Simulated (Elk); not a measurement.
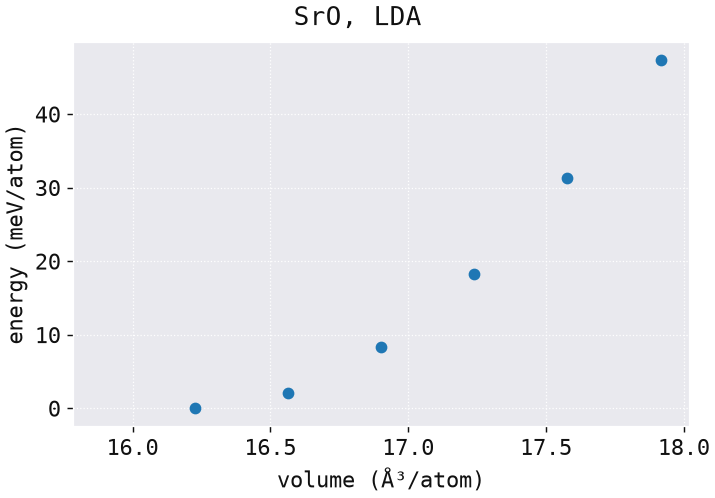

The picture above shows the energy against volume for SrO, space group Fm-3m (No. 225).

Cell as given: a = 3.629 Å, b = 3.629 Å, c = 3.629 Å, α = 60.00°, β = 60.00°, γ = 60.00°; 2 atoms.

How it was computed, with Elk 11.2.3 (patched build): all-electron LAPW DFT, no spin polarisation; energies at scaled volumes of the given cell, shape and fractions fixed, counted from the fit's minimum, third-order Birch-Murnaghan fit. Level: LDA.

```json
{"setting": "k mesh", "value": "9×9×9"}
{"setting": "occupations", "value": "Fermi–Dirac"}
{"setting": "smearing width", "value": "0.05 eV"}
{"setting": "potentials", "value": "APW+lo converged"}
{"setting": "program settings", "value": "rgkmax 10"}
```

The point at volume 15.89 Å³/atom is left out of the plot. What does the calculation give there?

```csv
volume (Å³/atom),energy (meV/atom)
15.89,2.45
```

The LDA equation of state behind this (2 atoms in its input) took 4.4 min of wall time on 2 threads of Arm Neoverse V2. The command was `OMP_NUM_THREADS=2 elk`. The host was shared with other jobs.
